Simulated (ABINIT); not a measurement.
# The band structure of CsSnBr₃

CsSnBr₃ in the cubic space group Pm3̄m, with a = 5.785 Å. These bands were computed with PBE in ABINIT (a plane-wave cutoff of 871 eV). Dots are the computed points. Zero is the top of the valence band.

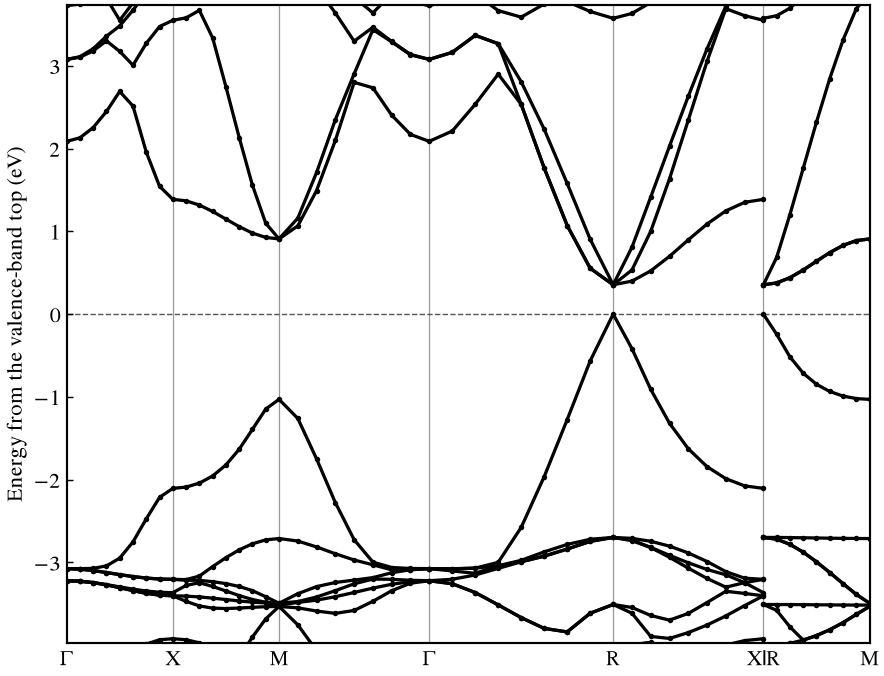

Both band edges lie at R on this path. The gap is 0.35 eV and direct on this path, to within 0.01 eV. Spin–orbit coupling is left out; with Sn in the crystal it would split and shift some of these bands, gaps included.

Wall times in the study that this comes from, which may hold more runs than are used here (ABINIT, PBE, CsSnBr3, 5 atoms, cutoff 32 Ha), all on 4 MPI ranks of Arm Neoverse V2, shared host:

| run | k-mesh | wall time |
| --- | --- | --- |
| SCF | 4×4×4 | 44 s |
| bands | – | 1.7 min |

Each time is that of one step. Some steps read the files of earlier runs, which need not all be listed here.
